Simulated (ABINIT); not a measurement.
# A GW chain in ABINIT: TiO2 (Rutile)

Wanted: ground state, empty states, screening and self-energy for TiO2 (Rutile).

Method: PBE and many-body steps on it, plane waves, in ABINIT 10.8.3.

**What was measured.**

- Gap 3.05 eV: band gap; bulk crystal (literature experimental value) (quoted in “Hydrogen related defects in titanium dioxide at the interface to palladium”, 2021, arxiv:2112.05953).

- Gap 3.03 eV: experimental band gap, quoted; bulk crystal (quoted in “Polaron-induced phonon localization and stiffening in rutile TiO2”, 2016, arxiv:1612.05679).

- Gap 3.28 eV: optical bandgap after anatase to rutile transformation; spectroscopic ellipsometry; film (polycrystalline sol-gel film on Si(100), annealed at high temperature below 800 °C) (“Photocatalytic Performance of Sol-Gel Prepared TiO2 Thin Films Annealed at Various Temperatures”, 2023, pmc:10419699).

- Gap 3.09 ± 0.06 eV: optical gap from Tauc plot assuming indirect allowed transition; UV/vis diffuse reflectance, Kubelka-Munk and Tauc analysis; film (30 nm ALD shell on quartz particles, grown at 200 C, annealed in air at 500 C; rutile-rich with some anatase) on SiO2 (quartz particles) (“Defect-Mediated Crystallization of the Particulate TiO2 Photocatalyst Grown by Atomic Layer Deposition”, 2024, pmc:11726664).

This is a report of a sequence of runs, with most program output left out.

## 1. Set-up

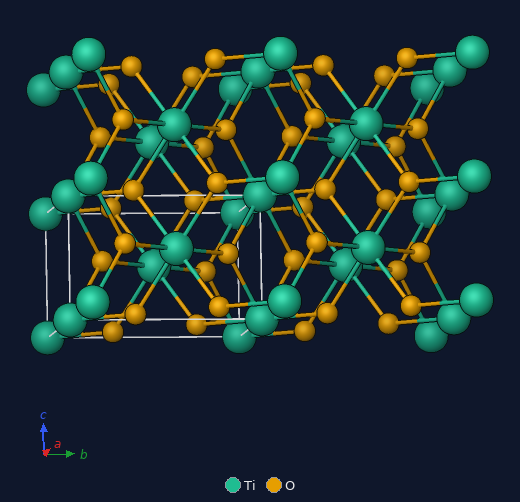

The cell as given, slightly off an axis (titanium teal, oxygen orange). 2×2×2 cells are drawn. Some periodic images of atoms are drawn too.

The cell and positions come from the Crystallography Open Database and are kept as given unless a step says otherwise.

## 2. Ground state

This step: ABINIT 10.8.3; DFT, PBE, plane waves, norm-conserving pseudopotentials.

The ground-state density comes first.

Input file run.abi:

```
acell 3*1.0 Angstrom
rprim 
  4.592200000000 0.000000000000 0.000000000000
  0.000000000000 4.592200000000 0.000000000000
  0.000000000000 0.000000000000 2.957400000000
ntypat 2
znucl 22 8
natom 6
typat 1 1 2 2 2 2
xred 
  0.000000000000 0.000000000000 0.000000000000
  0.500000000000 0.500000000000 0.500000000000
  0.304960000000 0.304960000000 0.000000000000
  0.195040000000 0.804960000000 0.500000000000
  0.695040000000 0.695040000000 0.000000000000
  0.804960000000 0.195040000000 0.500000000000
pp_dirpath "pseudos"
pseudos "Ti.upf, O.upf"
ecut 38
ngkpt 4 4 8
nshiftk 1
shiftk 0 0 0
kptopt 1
chksymbreak 0
nband 31
occopt 1
tolvrs 1e-10
nstep 60
prtwf 0
optforces 0
optstress 0
indata_prefix "in"
outdata_prefix "out"
tmpdata_prefix "tmp"
```

The run is started by

```
$ OMP_NUM_THREADS=1 mpirun -n 4 abinit run.abi > log
```

Wall time 64 s (4 MPI ranks of Arm Neoverse V2, shared host); peak memory 0.36 GiB.

Numbers from this step:

| Property | Result |
| --- | --- |
| total energy | -5039.8207 eV |
| gap | 1.917 eV |
| k of the valence top | 0, 0, 0 |
| k of the conduction bottom | 0, 0, 0 |
| least direct gap | 1.917 eV |

The gap is direct, at Γ.

## 3. Bands along the symmetry lines

Levels along a band path, at the cheap level, show where the edges lie and whether the meshes to come will hold them.

Input file run.abi:

```
acell 3*1.0 Angstrom
rprim 
  4.592200000000 0.000000000000 0.000000000000
  0.000000000000 4.592200000000 0.000000000000
  0.000000000000 0.000000000000 2.957400000000
ntypat 2
znucl 22 8
natom 6
typat 1 1 2 2 2 2
xred 
  0.000000000000 0.000000000000 0.000000000000
  0.500000000000 0.500000000000 0.500000000000
  0.304960000000 0.304960000000 0.000000000000
  0.195040000000 0.804960000000 0.500000000000
  0.695040000000 0.695040000000 0.000000000000
  0.804960000000 0.195040000000 0.500000000000
pp_dirpath "pseudos"
pseudos "Ti.upf, O.upf"
ecut 38
iscf -2
irdden 1
kptopt 0
nkpt 75
kpt 
  0.00000000 0.00000000 0.00000000
  0.00000000 0.06250000 0.00000000
  0.00000000 0.12500000 0.00000000
  0.00000000 0.18750000 0.00000000
  0.00000000 0.25000000 0.00000000
  0.00000000 0.31250000 0.00000000
  0.00000000 0.37500000 0.00000000
  0.00000000 0.43750000 0.00000000
  0.00000000 0.50000000 0.00000000
  0.06250000 0.50000000 0.00000000
  0.12500000 0.50000000 0.00000000
  0.18750000 0.50000000 0.00000000
  0.25000000 0.50000000 0.00000000
  0.31250000 0.50000000 0.00000000
  0.37500000 0.50000000 0.00000000
  0.43750000 0.50000000 0.00000000
  0.50000000 0.50000000 0.00000000
  0.43750000 0.43750000 0.00000000
  0.37500000 0.37500000 0.00000000
  0.31250000 0.31250000 0.00000000
  0.25000000 0.25000000 0.00000000
  0.18750000 0.18750000 0.00000000
  0.12500000 0.12500000 0.00000000
  0.06250000 0.06250000 0.00000000
  0.00000000 0.00000000 0.00000000
  0.00000000 0.00000000 0.06250000
  0.00000000 0.00000000 0.12500000
  0.00000000 0.00000000 0.18750000
  0.00000000 0.00000000 0.25000000
  0.00000000 0.00000000 0.31250000
  0.00000000 0.00000000 0.37500000
  0.00000000 0.00000000 0.43750000
  0.00000000 0.00000000 0.50000000
  0.00000000 0.06250000 0.50000000
  0.00000000 0.12500000 0.50000000
  0.00000000 0.18750000 0.50000000
  0.00000000 0.25000000 0.50000000
  0.00000000 0.31250000 0.50000000
  0.00000000 0.37500000 0.50000000
  0.00000000 0.43750000 0.50000000
  0.00000000 0.50000000 0.50000000
  0.06250000 0.50000000 0.50000000
  0.12500000 0.50000000 0.50000000
  0.18750000 0.50000000 0.50000000
  0.25000000 0.50000000 0.50000000
  0.31250000 0.50000000 0.50000000
  0.37500000 0.50000000 0.50000000
  0.43750000 0.50000000 0.50000000
  0.50000000 0.50000000 0.50000000
  0.43750000 0.43750000 0.50000000
  0.37500000 0.37500000 0.50000000
  0.31250000 0.31250000 0.50000000
  0.25000000 0.25000000 0.50000000
  0.18750000 0.18750000 0.50000000
  0.12500000 0.12500000 0.50000000
  0.06250000 0.06250000 0.50000000
  0.00000000 0.00000000 0.50000000
  0.00000000 0.50000000 0.00000000
  0.00000000 0.50000000 0.06250000
  0.00000000 0.50000000 0.12500000
  0.00000000 0.50000000 0.18750000
  0.00000000 0.50000000 0.25000000
  0.00000000 0.50000000 0.31250000
  0.00000000 0.50000000 0.37500000
  0.00000000 0.50000000 0.43750000
  0.00000000 0.50000000 0.50000000
  0.50000000 0.50000000 0.00000000
  0.50000000 0.50000000 0.06250000
  0.50000000 0.50000000 0.12500000
  0.50000000 0.50000000 0.18750000
  0.50000000 0.50000000 0.25000000
  0.50000000 0.50000000 0.31250000
  0.50000000 0.50000000 0.37500000
  0.50000000 0.50000000 0.43750000
  0.50000000 0.50000000 0.50000000
istwfk *1
nband 31
nbdbuf 2
tolwfr 1e-08
nstep 40
prtwf 0
prtvol 0
indata_prefix "in"
outdata_prefix "out"
tmpdata_prefix "tmp"
```

Wall time 81 s (4 MPI ranks); peak memory 0.43 GiB.

Numbers from this step:

```yaml
gap: 1.917 eV
k_of_the_valence_top: 0, 0, 0
k_of_the_conduction_bottom: 0, 0, 0
least_direct_gap: 1.917 eV
```

The gap is 1.917 eV, as in the run before at this level.

Electronic bands along the path, in eV, zero at the top of the highest filled band:

| point | band 21 | band 22 | band 23 | band 24 | band 25 | band 26 | band 27 | band 28 |
| --- | --- | --- | --- | --- | --- | --- | --- | --- |
| Γ | -0.71 | -0.45 | -0.45 | 0.00 | 1.92 | 2.22 | 2.45 | 2.55 |
| X | -1.64 | -1.64 | -0.74 | -0.74 | 2.59 | 2.59 | 3.06 | 3.06 |
| M | -1.31 | -1.31 | -1.06 | -1.06 | 1.96 | 1.96 | 2.57 | 2.57 |
| Γ | -0.71 | -0.45 | -0.45 | 0.00 | 1.92 | 2.22 | 2.45 | 2.55 |
| Z | -2.35 | -2.35 | -1.42 | -1.42 | 3.01 | 3.01 | 3.21 | 3.21 |
| R | -2.04 | -2.04 | -1.03 | -1.03 | 1.95 | 1.95 | 3.24 | 3.24 |
| A | -1.27 | -1.27 | -0.68 | -0.68 | 2.63 | 2.63 | 3.26 | 3.26 |
| Z | -2.35 | -2.35 | -1.42 | -1.42 | 3.01 | 3.01 | 3.21 | 3.21 |
| jump to X | -1.64 | -1.64 | -0.74 | -0.74 | 2.59 | 2.59 | 3.06 | 3.06 |
| R | -2.04 | -2.04 | -1.03 | -1.03 | 1.95 | 1.95 | 3.24 | 3.24 |
| jump to M | -1.31 | -1.31 | -1.06 | -1.06 | 1.96 | 1.96 | 2.57 | 2.57 |
| A | -1.27 | -1.27 | -0.68 | -0.68 | 2.63 | 2.63 | 3.26 | 3.26 |

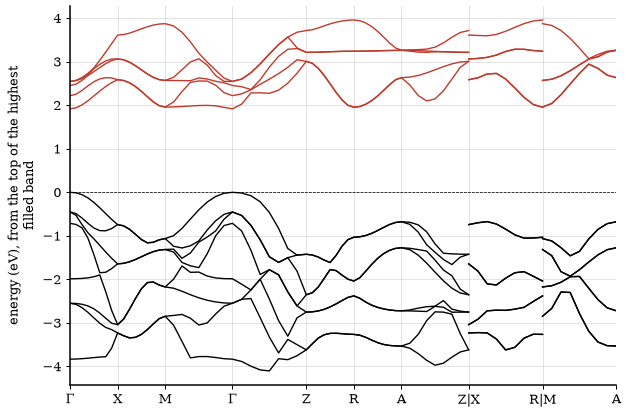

Electronic bands along the path; lines of filled and empty bands in two colours.

## 4. Empty states on the mesh, 4×4×4 mesh, 100 bands

The sums over transitions need many empty states on a uniform mesh; this step solves for them.

Input file run.abi:

```
acell 3*1.0 Angstrom
rprim 
  4.592200000000 0.000000000000 0.000000000000
  0.000000000000 4.592200000000 0.000000000000
  0.000000000000 0.000000000000 2.957400000000
ntypat 2
znucl 22 8
natom 6
typat 1 1 2 2 2 2
xred 
  0.000000000000 0.000000000000 0.000000000000
  0.500000000000 0.500000000000 0.500000000000
  0.304960000000 0.304960000000 0.000000000000
  0.195040000000 0.804960000000 0.500000000000
  0.695040000000 0.695040000000 0.000000000000
  0.804960000000 0.195040000000 0.500000000000
pp_dirpath "pseudos"
pseudos "Ti.upf, O.upf"
ecut 38
ngkpt 4 4 4
nshiftk 1
shiftk 0 0 0
kptopt 1
chksymbreak 0
iscf -2
irdden 1
istwfk *1
nband 100
nbdbuf 8
tolwfr 1e-09
nstep 60
prtvol 0
indata_prefix "in"
outdata_prefix "out"
tmpdata_prefix "tmp"
```

Wall time 57 s (4 MPI ranks); peak memory 0.42 GiB.

This step gave:

```
gap                                                           : 1.917 eV
k of the valence top                                          : 0, 0, 0
k of the conduction bottom                                    : 0, 0, 0
least direct gap                                              : 1.917 eV
k points computed                                             : 18
lowest point of the top converged band, above the valence top : 50.2096 eV
```

On this mesh the gap is 1.917 eV.

## 5. Screening, 4×4×4 mesh, 92 bands, screening to 103.4 eV

The RPA dielectric matrix is built and inverted for each q.

This step: RPA screening on PBE, plane waves, norm-conserving pseudopotentials.

run.abi, as its differences from that of step 4:

```diff
@@ -24,10 +24,11 @@
 chksymbreak 0
-iscf -2
-irdden 1
 istwfk *1
-nband 100
-nbdbuf 8
-tolwfr 1e-09
-nstep 60
-prtvol 0
+occopt 1
+irdwfk 1
+optdriver 3
+nband 92
+ecuteps 3.8
+inclvkb 2
+awtr 1
+symchi 1
 indata_prefix "in"
```

Wall time 2.3 min (4 MPI ranks); peak memory 1.8 GiB.

This step gave:

```yaml
eps_infinity_with_local_fields_on_this_mesh_along_the_program_s_q_direction: 8.610
the_same_without_local_fields: 8.952
plasma_frequency: 32.58 eV
plane_waves_in_the_screening_matrix: 145
```

Local fields lower ε∞ by 4 %. On a Γ-centred mesh this coarse the value itself is usually too large, while a short band sum pulls it down.

## 6. Self-energy, 4×4×4 mesh, 92 bands, screening to 103.4 eV

The self-energy is evaluated for the states that the input lists, and the levels follow from it, in one-shot runs by the linearised quasiparticle equation.

This step: G0W0 on PBE, plane waves, norm-conserving pseudopotentials.

run.abi, as its differences from that of step 5:

```diff
@@ -27,8 +27,15 @@
 irdwfk 1
-optdriver 3
+optdriver 4
 nband 92
+gwcalctyp 0
+ecutsigx 38
+symsigma 1
+nkptgw 1
+kptgw 
+  0.0000000000 0.0000000000 0.0000000000
+bdgw 
+  22 26
 ecuteps 3.8
-inclvkb 2
-awtr 1
-symchi 1
+irdscr 1
+ppmodel 1
 indata_prefix "in"
```

It took 5.2 s on 4 MPI ranks; peak memory 1.1 GiB; 20 s of CPU time.

Numbers from this step:

```
G0W0 gap on the points computed              : 3.385 eV
starting gap on the mesh                     : 1.917 eV
k of the valence top                         : 0, 0, 0
k of the conduction bottom                   : 0, 0, 0
Z at the valence top                         : 0.767
Z at the conduction bottom                   : 0.782
least direct G0W0 gap on the computed points : 3.385 eV
```

The gap on the mesh goes from 1.92 eV to 3.38 eV, a correction of +1.47 eV.

Limits: finite bands, cutoff and mesh; coarse k mesh. v1 is the top filled band, c1 the lowest empty one. Levels before and after the correction, in eV, zero at the valence-band top of each column:

|  | conduction bottom | valence top |
| --- | --- | --- |
| Kohn-Sham | 1.92 | 0.00 |
| G0W0 | 3.38 | 0.00 |

|  | level | energy (eV) |
| --- | --- | --- |
| Kohn-Sham | Γ v3-v2 | -0.452 |
| Kohn-Sham | Γ v1 | 0.000 |
| Kohn-Sham | Γ c1 | 1.917 |
| Kohn-Sham | Γ c2 | 2.219 |
| G0W0 | Γ v3-v2 | -0.474 |
| G0W0 | Γ v1 | 0.000 |
| G0W0 | Γ c1 | 3.385 |
| G0W0 | Γ c2 | 3.584 |

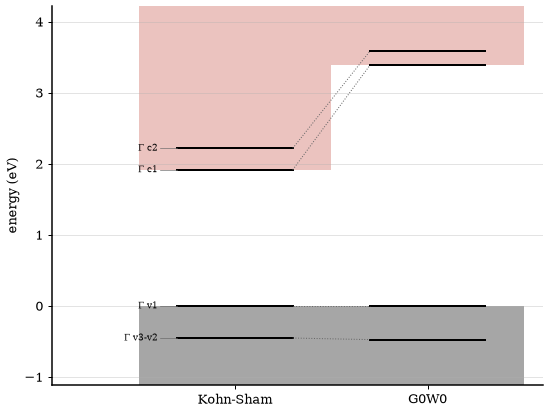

Levels before and after the correction. Shaded: valence and conduction bands.

## 7. Where the time went

Times are wall times on 4 MPI ranks of Arm Neoverse V2, shared host, good to a factor of about two.

| step | time | share | memory (GiB) |
| --- | --- | --- | --- |
| ground state | 64 s | 18 % | 0.36 |
| bands along the symmetry lines | 81 s | 24 % | 0.43 |
| empty states on the mesh | 57 s | 17 % | 0.42 |
| screening | 2.3 min | 40 % | 1.8 |
| self-energy | 5.2 s | 1 % | 1.1 |

## 8. What came out

```json
{
 "PBE gap": "1.92 eV, direct",
 "G0W0 gap on the mesh": "3.38 eV",
 "GW settings": "4×4×4 mesh, 92 bands, screening to 103.4 eV, Godby-Needs plasmon pole",
 "known limits": "not at the basis limit; coarse k mesh"
}
```

G0W0 moves the gap on the mesh from 1.92 eV to 3.38 eV (+1.47 eV), with Z of 0.77 and 0.78 at the edges. Local fields lower the RPA ε∞ on this mesh from 8.95 to 8.61; a Γ-centred mesh this coarse tends to raise both, most where the direct gap is narrow, while a short band sum lowers them. Only 1 of the mesh's irreducible points was corrected, so a valley elsewhere could overtake. The dearest step here is «screening». Against experiment, by G0W0@PBE: the gap of 3.38 eV lies +0.33 eV from the measured 3.05 eV (kind not stated, quoted 2021); the gap of 3.38 eV lies +0.35 eV from the measured 3.03 eV (kind not stated, quoted 2016); the gap of 3.38 eV lies +0.10 eV from the measured 3.28 eV (optical, 2023); the gap of 3.38 eV lies +0.29 eV from the measured 3.09 ± 0.06 eV (indirect, on SiO2 (quartz particles), 2024). An exciton line or allowed optical edge lies below the quasiparticle gap by the binding energy; a forbidden edge can push the onset above it. The calculation has static nuclei and no excitons; a measured gap holds zero-point and thermal motion, which mostly lowers it. Bands and cutoff are finite, so the gap is not at the basis limit. The miss can reach some tenths of an eV and take either sign; the mesh is an error of its own. In the G0W0 run levels were corrected at 1 k point alone, so a gap called «on the mesh» is the least over those, and an edge elsewhere would be missed. The 4×4×4 mesh is coarse for this cell, which bears on the long-range parts of exchange and screening.

[Paths, hosts, dates, memory and timing lines, banners, echoed tables and standing remarks are left out of the program output.]

[Logs are printed without paths, hosts, clocks, repeated set-up lines and the standing remarks that a program may print on its own settings, such as how far it seeks lower states.]

[Runs of the session that timed out or met a known fault of the program may be left out.]

[Hosts, paths, dates, database ids (printed as entryN), source tags and the programs' standing remarks are cut or masked in the printed files.]

[G0W0 gaps are taken among the corrected bands and points alone; a level outside them can change the order at an edge.]

[Where the unnamed code stands beside ABINIT at settings called matched, ABINIT's density can come from a denser mesh and the files from another edition; pairs whose starting gaps differed by over 0.03 eV were left out, so agreement reads better than it is.]
